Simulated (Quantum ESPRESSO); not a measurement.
# Does MnPt want to be a ferromagnet?

MnPt, tetragonal, space group P4/mmm (No. 123), a = 2.828 Å and c = 3.670 Å. The total spin moment was held at a series of values (the cell holds 4 atoms), computed with PBE in Quantum ESPRESSO (a plane-wave cutoff of 544 eV and 8 × 8 × 8 k-points for the magnetic cell of 4 atoms). The second plot shows the slope dE/dM, which is the magnetic field needed to hold each moment. Energies count from the state without a moment.

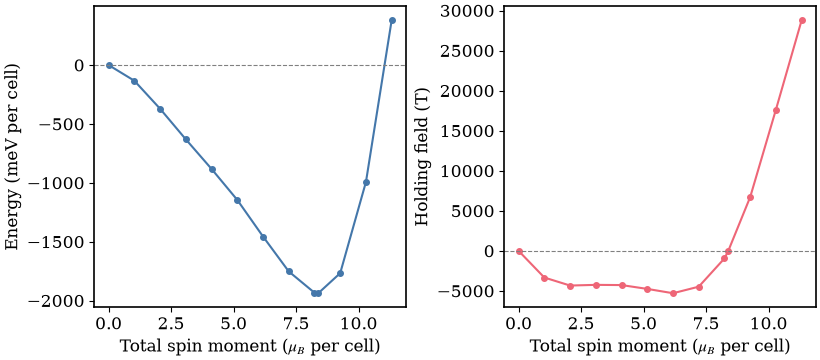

The curve falls from the start: without spin the crystal is unstable towards a moment, as by Stoner's criterion. A run with a free moment settles at 8.39 μB per cell, where the slope vanishes. The lowest point of the curve is 1940 meV below the state without spin. Holding 11.32 μB would take about 29000 T, far more than any laboratory magnet gives. Only uniform moments are compared here, while the real crystal is an antiferromagnet below about 970 K (arXiv:2003.11569).

Wall times in the study that this comes from, which may hold more runs than are used here (Quantum ESPRESSO's pw.x, SCF, PBE, spin-polarised, MnPt, 4 atoms, k-mesh 8×8×8, cutoff 544.2 eV): 13 runs, 23 to 41 s each, on 4 MPI ranks of AMD EPYC 9B45 (Zen 5), shared host.

[This study's Quantum ESPRESSO runs used version 7.5.]
